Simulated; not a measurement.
# SnO2: a changed input and its effect

System: SnO2 (P1, 6 atoms in the cell).
Method of run A: DFT LDA, scalar-relativistic, plane waves, PAW, no spin polarisation.

The structure derives from a Materials Project entry. Text and figures count atoms from 1; the logs count them from 0 in places.

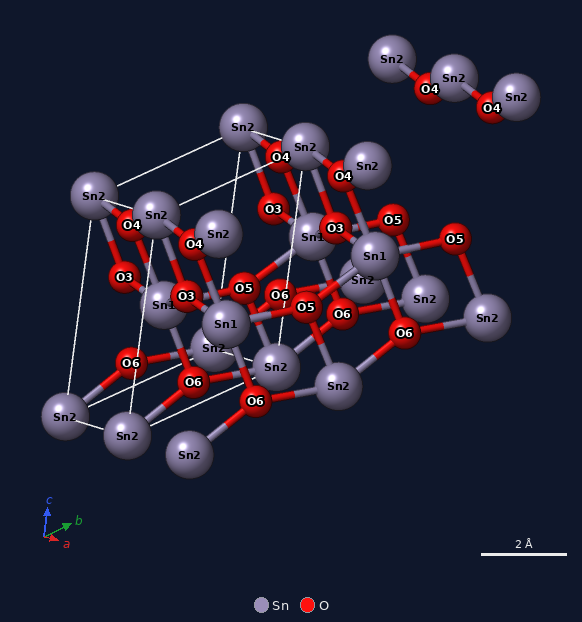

**Figure 1.** The structure as given in the input (ball-and-stick view of the reduced cell, repeated 2 × 2 × 1, seen slightly off an axis; atoms are numbered from 1 in the order of the input). An atom can appear more than once, as a periodic image. Near neighbours in the periodic cell (some may lie outside the picture): Sn has 6 O at 1.99 to 2.10 Å; O has 3 Sn at 1.99 to 2.10 Å.

Input file, run A:
```yaml
crystal:
  lattice:
    - [-1.9210111904, 2.0221131722, 5.0569591346]
    - [2.0734538987, -1.9854616799, 5.1021591526]
    - [1.9406221334, 2.0050726229, -5.0426519344]
  atoms:
    - { symbol: Sn, position: [0.7429494694, 0.2504346722, 0.4996294991] }
    - { symbol: Sn, position: [-0.0044611729, 0.0031859144, -0.0031989589] }
    - { symbol: O, position: [0.802926718, 0.787356389, -0.0021011276] }
    - { symbol: O, position: [0.9516083375, 0.4503707903, 0.4993118951] }
    - { symbol: O, position: [0.2056591052, 0.2071030315, 0.0051305876] }
    - { symbol: O, position: [0.5513175428, 0.0515492026, 0.5012281047] }
basis:
  ecutwfc: 420
kpoints:
  mp_grid: { grid: [10, 10, 10] }
hamiltonian:
  xc: lda
scf:
  occupations: { method: gaussian, width: 0.05 }
output:
  forces: true
  stress: true
  eigenvalues: true
```

Launched with:
```bash
dft run input.yaml --threads 2 --pin off --max-ram 5120MiB --backend cpu --events-out ev --progress --plain --runs-dir out
```

Hardware: 2 threads of Oxide Virtual Turin-like (Zen 5), 32 GiB of memory available, shared host.

Output, shortened to warnings, some set-up lines, iterations and results (run A):
```
Basis set: ecut = 420 eV, 1619 PW (Γ), FFT grids on a1+a3, a2+a3, a3
Symmetry: 1 space group operations
k-points: 504 of 1000 (time reversal used)
Initial density: superposition of atomic densities (neutral atoms: chi_scale 0, normalization atom), corrected by the library's trained network
[...]
SCF iter   1: F=—  HF=-13979.754322 eV  |F-HF|=—  |Δ(HF+E_count)|=         —  Δρ=1.63e-2  dr2=1.85e-1  ethr=1.77e-3  ⟨swp⟩=6.2  Hψ=72008  notcnv=0  defer=49
SCF iter   2: F=—  HF=-13979.702247 eV  |F-HF|=—  |Δ(HF+E_count)|=   5.21e-2  Δρ=4.35e-3  dr2=5.95e-3  ethr=3.55e-4  ⟨swp⟩=2.1  Hψ=27082  notcnv=0  defer=952
SCF iter   3: F=—  HF=-13979.700109 eV  |F-HF|=—  |Δ(HF+E_count)|=   2.14e-3  Δρ=1.85e-3  dr2=1.66e-3  ethr=1.15e-5  ⟨swp⟩=2.5  Hψ=28536  notcnv=0  defer=448
SCF iter   4: F=—  HF=-13979.699588 eV  |F-HF|=—  |Δ(HF+E_count)|=   5.21e-4  Δρ=3.64e-4  dr2=1.07e-4  ethr=3.20e-6  ⟨swp⟩=2.0  Hψ=28275  notcnv=0  defer=448
SCF iter   5: F=—  HF=-13979.699594 eV  |F-HF|=—  |Δ(HF+E_count)|=   6.08e-6  Δρ=2.77e-4  dr2=5.51e-5  ethr=2.05e-7  ⟨swp⟩=2.0  Hψ=21729  notcnv=0  defer=448
SCF iter   6: F=—  HF=-13979.699583 eV  |F-HF|=—  |Δ(HF+E_count)|=   1.04e-5  Δρ=6.65e-5  dr2=4.23e-6  ethr=1.06e-7  ⟨swp⟩=2.0  Hψ=20516  notcnv=0  defer=448
SCF iter   7: F=—  HF=-13979.699584 eV  |F-HF|=—  |Δ(HF+E_count)|=   1.20e-6  Δρ=2.38e-5  dr2=4.00e-7  ethr=8.13e-9  ⟨swp⟩=2.0  Hψ=20406  notcnv=0  defer=448
SCF iter   8: F=—  HF=-13979.699584 eV  |F-HF|=—  |Δ(HF+E_count)|=   2.16e-8  Δρ=1.50e-5  dr2=1.49e-7  ethr=1.92e-10  ⟨swp⟩=10.5  Hψ=72758  notcnv=0
SCF iter   9: F=-13979.699584 eV  HF=-13979.699584 eV  |F-HF|=1.82e-11  |Δ(HF+E_count)|=   2.64e-8  Δρ=1.96e-6  dr2=2.82e-9  ethr=1.92e-10  ⟨swp⟩=5.0  Hψ=55346  notcnv=0
SCF 1 converged in 9 iterations: F = -13979.699584 eV  dr2 = 2.82e-9
SCF converged after 9 iterations
Free energy (F): -13979.699584 eV
Harris-Foulkes:  -13979.699584 eV  (|F-HF|=1.82e-11)
Internal energy: -13979.699584 eV  (E = F + TS)
E sigma→0 (E₀):  -13979.699584 eV
Fermi energy:    7.406064 eV
--- Per-component energies (eV) ---
  E_band       = -238.579890
  E_kinetic    = 1078.685416
  E_local      = -3599.130773  (includes V_loc(G=0)·N_el)
  E_nonlocal   = 150.688355
  E_hartree    = 1793.856858
  E_xc         = -1040.968592
  E_vxc        = -563.049931  (∫ρ·V_xc dr)
  E_paw        = -8601.769263  (= ΣΔE_a)
  E_vpaw       = -893.496898  (= ΣTr[D̂ρ^β])
  E_aug_tail   = 0.010005  (compensation charges beyond the density's cutoff)
  E_ewald      = -3762.309071
  E_core_change = 1.237482  (= ΣΔE_core)
  E_smearing   = -0.000000  (= −TS)
  E_closure    = -0.000000  (closes the sum)
  Σ components = -13979.699584   (vs F -13979.699584, Δ=0.00e0)
--- Forces (eV/Å), atoms counted from 1 ---
  atom   1  Sn    -0.31155331     0.26476809     1.17348979
  atom   2  Sn    -0.45285593     0.40687883    -0.41228951
  atom   3  O      1.01481629    -0.09017541     0.14921830
  atom   4  O     -0.11255948    -0.04179052     0.15152755
  atom   5  O     -0.06772969    -0.33771330    -0.09883136
  atom   6  O     -0.07011105    -0.20195311    -0.96310382
  max |Σ_I F_I| component: 1.46e-5 eV/Å
--- Stress (GPa, compression-positive) ---
       -4.930368      -0.295241      -2.832062
       -0.295241      -2.805305      -0.917567
       -2.832062      -0.917567      -0.070246
  P = ⅓ Tr σ = -2.6020 GPa (-26.020 kbar)
```

For run B the input was changed thus:
```diff
-    - [-1.9210111904, 2.0221131722, 5.0569591346]
-    - [2.0734538987, -1.9854616799, 5.1021591526]
-    - [1.9406221334, 2.0050726229, -5.0426519344]
+    - [-2.0000686112, 2.0000686112, 5.1236788559]
+    - [2.0000686112, -2.0000686112, 5.1236788559]
+    - [2.0000686112, 2.0000686112, -5.1236788559]
-    - { symbol: Sn, position: [0.7429494694, 0.2504346722, 0.4996294991] }
-    - { symbol: Sn, position: [-0.0044611729, 0.0031859144, -0.0031989589] }
-    - { symbol: O, position: [0.802926718, 0.787356389, -0.0021011276] }
-    - { symbol: O, position: [0.9516083375, 0.4503707903, 0.4993118951] }
-    - { symbol: O, position: [0.2056591052, 0.2071030315, 0.0051305876] }
-    - { symbol: O, position: [0.5513175428, 0.0515492026, 0.5012281047] }
+    - { symbol: Sn, position: [0.7351469617, 0.2321489766, 0.4711465497] }
+    - { symbol: Sn, position: [-0.0086692759, -0.0012182411, -0.0194629602] }
+    - { symbol: O, position: [0.781749318, 0.8056884319, 0.0006636092] }
+    - { symbol: O, position: [0.9504244632, 0.4387165515, 0.4820968978] }
+    - { symbol: O, position: [0.2294528095, 0.2227947683, 0.0433445066] }
+    - { symbol: O, position: [0.5618957235, 0.0518695127, 0.5222113969] }
```

Predict how the results change.

With the same functional and potentials, run B lies 74.2 meV per atom higher. The gap on the mesh goes from 1.50 to 1.40 eV. The pressure goes from −2.60 to −0.68 GPa. The largest force goes from 1.243 to 3.178 eV/Å. The number of SCF iterations is the same. The plane waves at Γ go from 1619 to 1605.

Output, shortened to warnings, some set-up lines, iterations and results (run B):
```
Basis set: ecut = 420 eV, 1605 PW (Γ), FFT grids on a1+a3, a2+a3, a3
Symmetry: 1 space group operations
k-points: 504 of 1000 (time reversal used)
Initial density: superposition of atomic densities (neutral atoms: chi_scale 0, normalization atom), corrected by the library's trained network
[...]
SCF iter   1: F=—  HF=-13979.310632 eV  |F-HF|=—  |Δ(HF+E_count)|=         —  Δρ=1.65e-2  dr2=1.91e-1  ethr=1.77e-3  ⟨swp⟩=6.2  Hψ=72598  notcnv=0  defer=41
SCF iter   2: F=—  HF=-13979.257296 eV  |F-HF|=—  |Δ(HF+E_count)|=   5.33e-2  Δρ=4.43e-3  dr2=6.17e-3  ethr=3.67e-4  ⟨swp⟩=2.1  Hψ=26949  notcnv=0  defer=940
SCF iter   3: F=—  HF=-13979.255183 eV  |F-HF|=—  |Δ(HF+E_count)|=   2.11e-3  Δρ=1.90e-3  dr2=1.73e-3  ethr=1.19e-5  ⟨swp⟩=2.1  Hψ=28178  notcnv=0  defer=436
SCF iter   4: F=—  HF=-13979.254665 eV  |F-HF|=—  |Δ(HF+E_count)|=   5.19e-4  Δρ=4.18e-4  dr2=1.39e-4  ethr=3.32e-6  ⟨swp⟩=2.0  Hψ=28292  notcnv=0  defer=436
SCF iter   5: F=—  HF=-13979.254667 eV  |F-HF|=—  |Δ(HF+E_count)|=   2.64e-6  Δρ=3.16e-4  dr2=7.14e-5  ethr=2.68e-7  ⟨swp⟩=2.0  Hψ=21936  notcnv=0  defer=436
SCF iter   6: F=—  HF=-13979.254655 eV  |F-HF|=—  |Δ(HF+E_count)|=   1.20e-5  Δρ=6.84e-5  dr2=4.48e-6  ethr=1.37e-7  ⟨swp⟩=2.0  Hψ=20351  notcnv=0  defer=436
SCF iter   7: F=—  HF=-13979.254657 eV  |F-HF|=—  |Δ(HF+E_count)|=   1.37e-6  Δρ=2.35e-5  dr2=3.67e-7  ethr=8.61e-9  ⟨swp⟩=2.0  Hψ=20651  notcnv=0  defer=436
SCF iter   8: F=—  HF=-13979.254657 eV  |F-HF|=—  |Δ(HF+E_count)|=   1.54e-8  Δρ=1.64e-5  dr2=1.85e-7  ethr=1.92e-10  ⟨swp⟩=10.4  Hψ=72952  notcnv=0
SCF iter   9: F=-13979.254657 eV  HF=-13979.254657 eV  |F-HF|=1.75e-10  |Δ(HF+E_count)|=   3.37e-8  Δρ=2.06e-6  dr2=3.03e-9  ethr=1.92e-10  ⟨swp⟩=5.0  Hψ=55806  notcnv=0
SCF 1 converged in 9 iterations: F = -13979.254657 eV  dr2 = 3.03e-9
SCF converged after 9 iterations
Free energy (F): -13979.254657 eV
Harris-Foulkes:  -13979.254657 eV  (|F-HF|=1.75e-10)
Internal energy: -13979.254657 eV  (E = F + TS)
E sigma→0 (E₀):  -13979.254657 eV
Fermi energy:    7.385173 eV
--- Per-component energies (eV) ---
  E_band       = -238.333921
  E_kinetic    = 1079.211258
  E_local      = -3583.685712  (includes V_loc(G=0)·N_el)
  E_nonlocal   = 151.004655
  E_hartree    = 1785.917581
  E_xc         = -1041.030020
  E_vxc        = -563.090841  (∫ρ·V_xc dr)
  E_paw        = -8601.895503  (= ΣΔE_a)
  E_vpaw       = -893.618272  (= ΣTr[D̂ρ^β])
  E_aug_tail   = 0.010018  (compensation charges beyond the density's cutoff)
  E_ewald      = -3770.024415
  E_core_change = 1.237482  (= ΣΔE_core)
  E_smearing   = -0.000000  (= −TS)
  E_closure    = -0.000000  (closes the sum)
  Σ components = -13979.254657   (vs F -13979.254657, Δ=0.00e0)
--- Forces (eV/Å), atoms counted from 1 ---
  atom   1  Sn     1.73509690     2.50516060     0.90099374
  atom   2  Sn    -0.34928125     2.02594357    -1.50085820
  atom   3  O     -2.34626622     0.29380408     0.78816662
  atom   4  O      1.29898645     0.16141844    -0.16730417
  atom   5  O     -0.08698219    -3.03564942    -0.50769994
  atom   6  O     -0.25156266    -1.95068530     0.48670143
  max |Σ_I F_I| component: 8.97e-6 eV/Å
--- Stress (GPa, compression-positive) ---
       -3.448606      -0.782884      -0.548993
       -0.782885       6.429033       0.040040
       -0.548993       0.040040      -5.013680
  P = ⅓ Tr σ = -0.6778 GPa (-6.778 kbar)
```

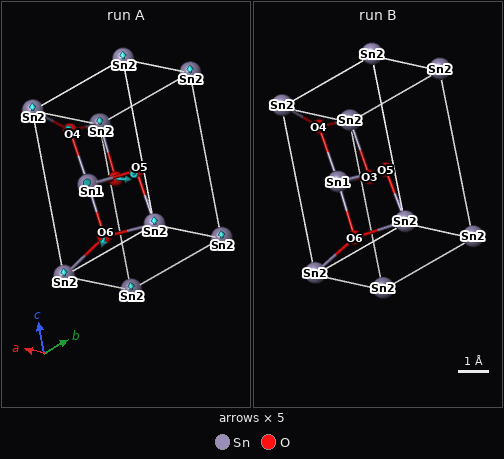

**Figure 2.** The two input geometries at one scale (ball-and-stick view of the reduced cell, seen at an oblique angle). The teal arrows on the first give the shifts of the atoms relative to the cell, with their mean removed, magnified 5 times. The largest moves relative to the cell, 0.12 Å, are those of O3 and O5. By element the largest moves are O 0.12 Å, Sn 0.09 Å. (The mean shift of all atoms is removed.) The volume changes by −0.1 %, with a 4.015 → 4.000 Å (−0.4 %), b 4.027 → 4.000 Å (−0.7 %), c 5.763 → 5.853 Å (+1.6 %), α 69.7° → 70.0°, β 71.0° → 70.0°, γ 89.4° → 90.0°. Among the contacts that change: Sn1–O3 2.103 → 1.943 Å, Sn1–O5 2.041 → 1.907 Å, Sn2–O6 2.050 → 1.929 Å, Sn1–O6 1.992 → 2.078 Å.

The two runs side by side:

| quantity | run A | run B |
| --- | --- | --- |
| outcome | converged | converged |
| free energy per atom (eV) | −2329.9499 | −2329.8758 |
| gap on the mesh (eV) | 1.50 | 1.40 |
| pressure (GPa) | −2.60 | −0.68 |
| volume per atom (Å³) | 13.68 | 13.66 |
| largest force (eV/Å) | 1.243 | 3.178 |
| SCF iterations | 9 | 9 |
| irreducible k-points | 504 | 504 |
| plane waves at Γ | 1619 | 1605 |
| wall time (shared host) | 58 s | 70 s |
